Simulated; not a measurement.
# Field-gradient calculation of NaCl

NaCl (2 atoms in the cell), computed with DFT, PBE, PAW with the program's default frozen-core files, scalar-relativistic, no spin polarisation.

The structure derives from an entry of the Crystallography Open Database. It belongs to a series of runs on one base structure; here: equal xx and yy strain of +3 %, PAW files. Figures and captions count atoms from 1; the log counts them from 0 in places.

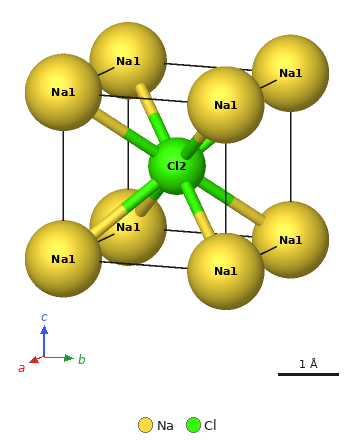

Fig. 1: The structure (ball-and-stick view of the cell of the calculation, seen slightly off an axis; atoms are numbered from 1 in the order of the input). Near neighbours in the crystal (not all of them lie inside the picture): Na has 8 Cl at 2.53 Å; Cl has 8 Na at 2.53 Å.

The input:
```yaml
crystal:
  lattice:
    - [2.9458, 0.0, 0.0]
    - [0.0, 2.9458, 0.0]
    - [0.0, 0.0, 2.86]
  atoms:
    - { symbol: Na, position: [0.0, 0.0, 0.0] }
    - { symbol: Cl, position: [0.5, 0.5, 0.5] }
kpoints:
  mp_grid: { grid: [8, 8, 8] }
scf:
  occupations: { method: fermi_dirac, width: 0.02 }
hamiltonian:
  xc: pbe
  pseudopotentials: { kind: paw }
output:
  forces: true
  stress: true
  eigenvalues: true
  efg: { contact_densities: true }
  write_density: true
  write_potential: true
  elf: true
  volumetric_format: npy
```

Run on 1 thread of AMD EPYC (Zen 5), 24 GiB of memory available, shared host.

Launch command:
```bash
dft run input.yaml --threads 1 --pin off --max-ram 3072MiB --backend cpu --events-out ev --progress --plain --runs-dir out
```

Log:
```
Engine: dft, x86_64-unknown-linux-gnu
Pseudopotentials: kind: paw
Pseudopotential: Na, paw, valence charge 9, recommended cutoff 420 eV (normal), Na.paw
Pseudopotential: Cl, paw, valence charge 7, recommended cutoff 420 eV (normal), Cl.paw
Functional definition: PBE
  parameter kappa = 0.804
  parameter beta = 0.06672455060314922
  exchange = pbe_x(kappa = kappa, mu = beta*pi^2/3)
  correlation = pbe_c(beta = beta)
Crystal: 2 atoms, lattice volume = 24.818 Å³
Basis set: ecut = 420 eV, 461 PW (Γ), exchange–correlation on 40×40×40 points (8 copies of the dense FFT grid, shifted against one another)
Bands: 12, of which v1, the nominal top of the filled ones, is band 8 counted from 1 (7 counted from 0)
Symmetry: 16 space group operations
Space group: P4/mmm (ITA 123), of the structure as read, at distance tolerance 2.9e-5 Å
k-points: 75 of 512
Non-local potential: Na, projectors of the file, l = 0: 3, l = 1: 2, l = 2: 1
Non-local potential: Cl, projectors of the file, l = 0: 2, l = 1: 2, l = 2: 2
PAW form: soft (Blöchl's): semilocal exchange-correlation on the pseudo side does not see the compensation charge
PAW one-centre angular grid: Na, 110 points (default); XC on 64 Gauss nodes
PAW one-centre angular grid: Cl, 110 points (default); XC on 64 Gauss nodes
Initial density: superposition of atomic densities (neutral atoms: chi_scale 0, normalization atom), corrected by the library's trained network
Initial wavefunctions: pseudopotential atomic-orbital guess
Functional: x = pbe(κ = 0.804, μ = 0.2195149727645171), c = pbe(β = 0.06672455060314922)
SCF iter   1: F=—  HF=-2567.488455 eV  |F-HF|=—  |Δ(HF+E_count)|=         —  Δρ=1.04e-3  dr2=1.37e-4  ethr=1.77e-3  ⟨swp⟩=7.4  Hψ=5650  notcnv=0
preconditioner: auto → none  [insulator: Δε(μ)=4.332 eV  Ē_g=23.309 eV  σ=0.020 eV  W_gap=1.00  n_scr=6 (ndim 8)  ℏωp=27.9 eV  f_vac=0.000  D(μ)=0.00/eV (n_scr^D=0)  ε∞_Penn≈2.4]
SCF iter   2: F=—  HF=-2567.487941 eV  |F-HF|=—  |Δ(HF+E_count)|=   5.14e-4  Δρ=6.61e-4  dr2=7.88e-5  ethr=8.56e-7  ⟨swp⟩=2.6  Hψ=2250  notcnv=0
SCF iter   3: F=—  HF=-2567.487823 eV  |F-HF|=—  |Δ(HF+E_count)|=   1.18e-4  Δρ=2.58e-4  dr2=8.58e-6  ethr=4.93e-7  ⟨swp⟩=2.6  Hψ=1360  notcnv=0
SCF iter   4: F=—  HF=-2567.487821 eV  |F-HF|=—  |Δ(HF+E_count)|=   2.22e-6  Δρ=7.36e-5  dr2=1.03e-6  ethr=5.36e-8  ⟨swp⟩=2.4  Hψ=1470  notcnv=0
iter 5 did not close the SCF: its close was put off for the readings that it lacked (scf_convergence_deferred on its scf_iter line)
SCF iter   5: F=-2567.487820 eV  HF=-2567.487820 eV  |F-HF|=4.43e-8  |Δ(HF+E_count)|=   4.10e-7  Δρ=1.55e-5  dr2=6.13e-8  ethr=6.45e-9  ⟨swp⟩=2.1  Hψ=1398  notcnv=0
SCF iter   6: F=-2567.487820 eV  HF=-2567.487820 eV  |F-HF|=5.35e-9  |Δ(HF+E_count)|=   1.98e-8  Δρ=5.88e-6  dr2=6.85e-9  ethr=3.83e-10  ⟨swp⟩=5.4  Hψ=4457  notcnv=0
SCF 1 converged in 6 iterations: F = -2567.487820 eV  dr2 = 6.85e-9
  greatest PAW one-centre occupation: 0.999 electrons in one spin orbital (limit 2), on the Na atom at site 0 (counted from 0), in its partial waves of l = 0
SCF converged after 6 iterations
Free energy (F): -2567.487820 eV
Harris-Foulkes:  -2567.487820 eV  (|F-HF|=5.35e-9)
Internal energy: -2567.487820 eV  (E = F + TS)
E sigma→0 (E₀):  -2567.487820 eV
Fermi energy:    11.676183 eV
--- Per-component energies (eV) ---
  E_band       = -136.859162
  E_kinetic    = 293.837160
  E_local      = -1185.307209  (includes V_loc(G=0)·N_el)
  E_nonlocal   = 145.306838
  E_hartree    = 412.224229
  E_xc         = -151.135116
  E_vxc        = -178.918823  (∫ρ·V_xc dr)
  E_paw        = -922.607946  (= ΣΔE_a)
  E_vpaw       = -36.224003  (= ΣTr[D̂ρ^β])
  E_aug_tail   = 0.000078  (compensation charges beyond the density's cutoff)
  E_ewald      = -1159.805854
  E_smearing   = -0.000000  (= −TS)
  E_closure    = 0.000000  (closes the sum)
  Σ components = -2567.487820   (vs F -2567.487820, Δ=0.00e0)
--- Forces (eV/Å), atoms counted from 1 ---
  atom   1  Na    -0.00000000     0.00000000     0.00000000
  atom   2  Cl     0.00000000     0.00000000     0.00000000
  max |Σ_I F_I| component: 1.82e-30 eV/Å
--- Stress (GPa, compression-positive) ---
       48.953079       0.000000       0.000000
        0.000000      48.953079       0.000000
        0.000000       0.000000      55.960424
  P = ⅓ Tr σ = 51.2889 GPa (512.889 kbar)
--- PAW observables at the nuclei: V_zz in 10²¹ V/m², potentials from the cell's mean, atoms counted from 1 ---
  atom   1  Na V_zz =    +0.165516   η = 0.0000   by run symmetry: allowed
            electrostatic potential = -982.232443 V   contact ρ = 5905.412687 e/Å³
  atom   2  Cl V_zz =    -1.659288   η = 0.0000   by run symmetry: allowed
            electrostatic potential = -1779.942376 V   contact ρ = 24092.650997 e/Å³
--- Band table (eV; the first three rows and the last of 75) ---
  k-point 0: bands = ["-41.3974", "-13.2599", "-13.2599", "-13.2423", "-7.1729", "7.9551", "7.9551", "8.4577", "15.9580", "16.0143", "16.6175", "25.8468"]
  k-point 1: bands = ["-41.3940", "-13.3008", "-13.2548", "-13.2548", "-6.9826", "7.3033", "8.0273", "8.0273", "16.2042", "16.2584", "18.1156", "25.2411"]
  k-point 2: bands = ["-41.3858", "-13.4366", "-13.2425", "-13.2425", "-6.4846", "5.2306", "8.2105", "8.2105", "16.8751", "16.9614", "20.9263", "23.3571"]
  k-point 74: bands = ["-41.3435", "-13.4353", "-13.3931", "-13.3931", "-3.9781", "4.7553", "4.9807", "4.9807", "15.6474", "15.6474", "15.8010", "25.8464"]
```

File rho_z.tsv:
```
# z_ang	rho[e/angstrom^3]
# format = dft-planar-average/11
# lattice	2.945800000	0.000000000	0.000000000
# lattice	0.000000000	2.945800000	0.000000000
# lattice	0.000000000	0.000000000	2.860000000
# sites	2
# site	11	0.000000000	0.000000000	0.000000000
# site	17	1.472900000	1.472900000	1.430000000
0.000000	1.364023e0
0.143000	1.225026e0
0.286000	8.877262e-1
0.429000	5.444372e-1
0.572000	3.642890e-1
0.715000	3.613502e-1
0.858000	4.392557e-1
1.001000	5.194257e-1
1.144000	5.645170e-1
1.287000	5.731849e-1
1.430000	5.712491e-1
1.573000	5.731849e-1
1.716000	5.645170e-1
1.859000	5.194257e-1
2.002000	4.392557e-1
2.145000	3.613502e-1
2.288000	3.642890e-1
2.431000	5.444372e-1
2.574000	8.877262e-1
2.717000	1.225026e0
```

File v_z.tsv:
```
# z_ang	v_es[eV]	v_tot[eV]
# format = dft-planar-average/11
# xc	pbe
# density_cutoff_ev	1680
# datasets	Na=:simpson_from_first_knot:soft	Cl=:simpson_from_first_knot:soft
# lattice	2.945800000	0.000000000	0.000000000
# lattice	0.000000000	2.945800000	0.000000000
# lattice	0.000000000	0.000000000	2.860000000
# sites	2
# site	11	0.000000000	0.000000000	0.000000000
# site	17	1.472900000	1.472900000	1.430000000
0.000000	1.481561e0	-8.238086e0
0.143000	2.124789e0	-7.461535e0
0.286000	3.796877e0	-5.909314e0
0.429000	5.772146e0	-4.179732e0
0.572000	7.056255e0	-3.083185e0
0.715000	6.805240e0	-3.635397e0
0.858000	5.287077e0	-5.606755e0
1.001000	3.422544e0	-8.046007e0
1.144000	1.809152e0	-1.022183e1
1.287000	7.364633e-1	-1.176233e1
1.430000	3.556081e-1	-1.227621e1
1.573000	7.364633e-1	-1.176233e1
1.716000	1.809152e0	-1.022183e1
1.859000	3.422544e0	-8.046007e0
2.002000	5.287077e0	-5.606755e0
2.145000	6.805240e0	-3.635397e0
2.288000	7.056255e0	-3.083185e0
2.431000	5.772146e0	-4.179732e0
2.574000	3.796877e0	-5.909314e0
2.717000	2.124789e0	-7.461535e0
```

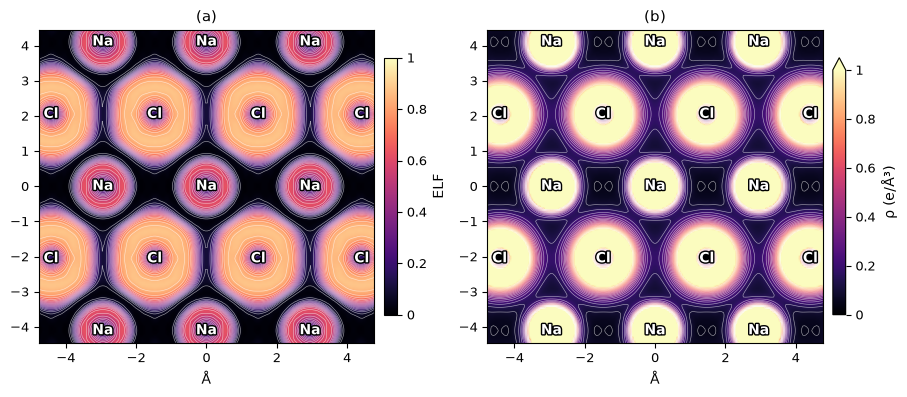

Fig. 2: (a) ELF; (b) valence charge density (pseudo) on the (101̄) plane of the conventional cell. The section cuts through Na and Cl sites. Away from the nuclei the density in this plane falls to 0.05 e/Å³ at its lowest. The strong features right at Na lie inside the PAW spheres (semicore, d or f shells) and say nothing about bonding. In a PAW calculation such maps are meaningful between the atoms, not at the nuclei.

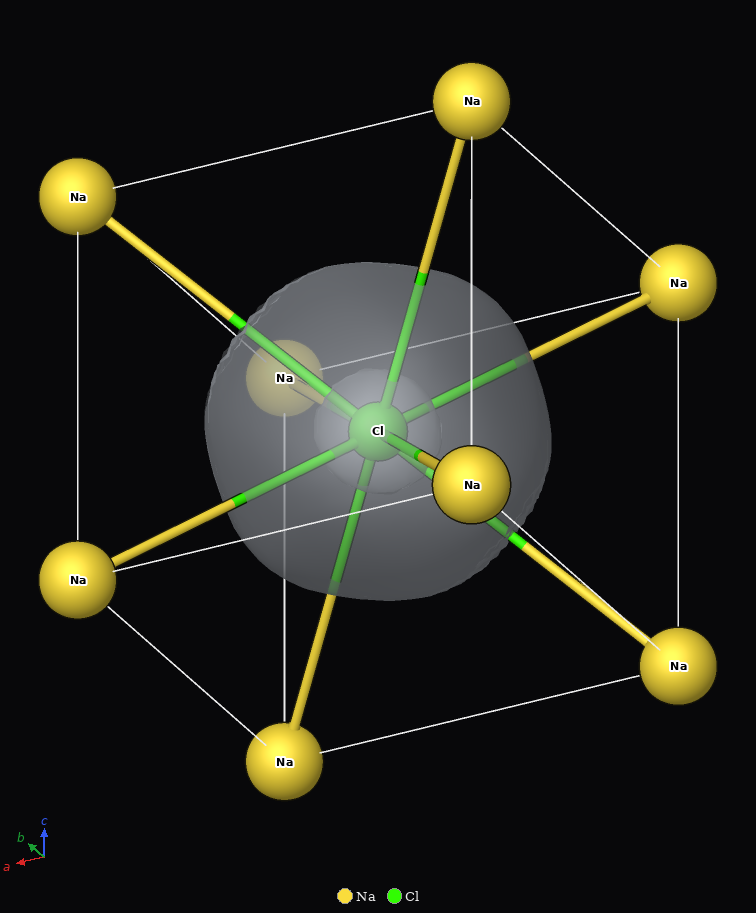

Fig. 3: Isosurface of the electron localisation function at 0.7 (grey), seen at an oblique angle. Only the valence region is drawn (cores and ρ < 0.01 e/Å³ removed). Sticks mark near contacts. The outline is the cell set on symmetry axes. Profiles from the grid: Na–Cl (2.53 Å): the ELF is about 0.40 at the midpoint, which marks two separate closed shells.

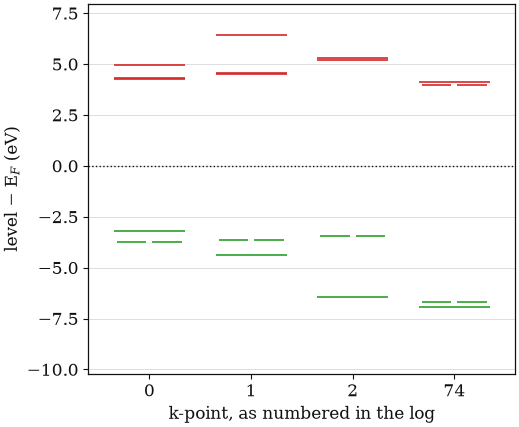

Fig. 4: Kohn–Sham levels near the Fermi level (dotted) at the few k-points that the log prints; levels within 0.02 eV of each other stand side by side. Among these points the highest filled and lowest empty levels are 7.19 eV apart; the gap on the full mesh, 4.32 eV, has an edge at a point that isn't printed.

Key numbers:

| quantity | value |
| --- | --- |
| outcome | converged |
| space group (tolerance 0.01 Å) | P4/mmm (123) |
| electrons treated | 16 |
| free energy | −2567.4878 eV |
| Fermi energy | 11.676 eV |
| gap on the k-point mesh | 4.32 eV |
| pressure | 51.29 GPa |
| field gradient V_zz (10²¹ V/m²) | Na 0.17, Cl −1.66 |
| largest force (length of the vector) | under 0.001 eV/Å |
| wall time | 1.1 s |
| peak memory | 0.39 GiB |

The cell is under a pressure of 51 GPa at this level, so it is not at its equilibrium volume.
